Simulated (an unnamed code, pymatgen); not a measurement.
# Which functional gets the lattice constants of Ga₂O₃ right?

Ga₂O₃ in the monoclinic space group C2/m, a = 12.214 Å, b = 3.037 Å, c = 5.798 Å and β = 103.8°, as measured (doi:10.1107/S0108270195016404). The cell and the atoms were relaxed at zero pressure with eight functionals in the unnamed code.

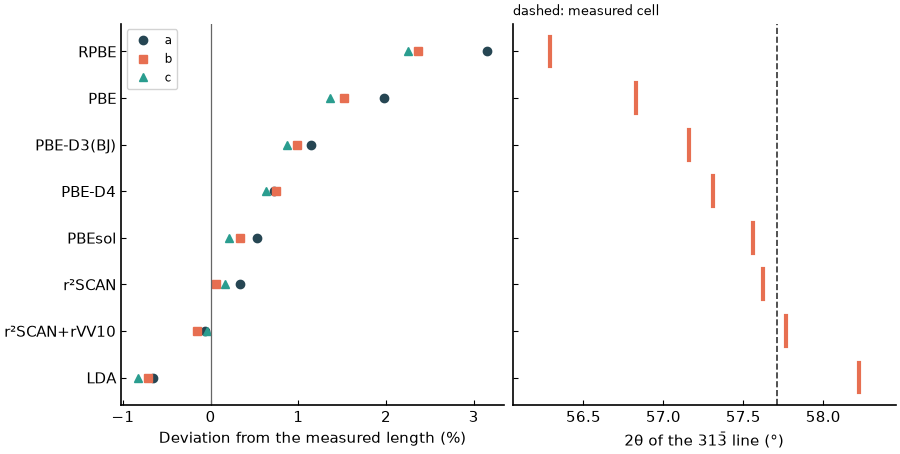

r²SCAN+rVV10 comes closest to the measured volume (−0.3 %); LDA gives the smallest cell (−2.1 %) and RPBE the largest (+8.0 %). LDA, PBEsol and PBE follow in their usual order: LDA binds most strongly, PBE least. The dispersion correction in PBE-D4 makes the cell's volume 2.7 % smaller than with PBE alone, most of all along a. In a powder pattern that matters: with Cu Kα radiation (1.5418 Å) the (313̄) line stands at 57.71° for the measured cell and between 56.29° and 58.22° for the computed ones. The computed cells leave out thermal expansion and zero-point motion, which usually make a real cell slightly larger; it was measured at 273.2 K.

| functional | a (Å) | b (Å) | c (Å) | volume (%) |
| --- | --- | --- | --- | --- |
| measured | 12.214 | 3.037 | 5.798 |  |
| LDA | 12.134 | 3.016 | 5.750 | −2.1 |
| r²SCAN+rVV10 | 12.206 | 3.032 | 5.796 | −0.3 |
| r²SCAN | 12.255 | 3.039 | 5.808 | +0.6 |
| PBEsol | 12.278 | 3.047 | 5.810 | +1.1 |
| PBE-D4 | 12.302 | 3.060 | 5.835 | +2.2 |
| PBE-D3(BJ) | 12.354 | 3.067 | 5.848 | +3.1 |
| PBE | 12.456 | 3.083 | 5.877 | +5.0 |
| RPBE | 12.598 | 3.109 | 5.929 | +8.0 |

Measured cost of the runs behind these results (Ga2O3), all on 4 threads of Arm Neoverse V2, shared host:

| program | run | level | atoms | k-mesh | cutoff | wall time |
| --- | --- | --- | --- | --- | --- | --- |
| pymatgen | X-ray powder pattern | – | – | – | – | 2.4 s |
| unnamed code | cell relaxation | PBE | 10 | 9×9×5 | 420 eV | 79 s |
| unnamed code | cell relaxation | LDA | 10 | 9×9×5 | 420 eV | 58 s |
| unnamed code | cell relaxation | PBEsol | 10 | 9×9×5 | 420 eV | 62 s |
| unnamed code | cell relaxation | PBE-D3(BJ) | 10 | 9×9×5 | 420 eV | 61 s |
| unnamed code | cell relaxation | PBE-D4 | 10 | 9×9×5 | 420 eV | 60 s |
| unnamed code | cell relaxation | RPBE | 10 | 9×9×5 | 420 eV | 71 s |
| unnamed code | cell relaxation | r2SCAN | 10 | 9×9×5 | 500 eV | 1.9 min |
| unnamed code | cell relaxation | r2SCAN+rVV10 | 10 | 9×9×5 | 500 eV | 1.9 min |
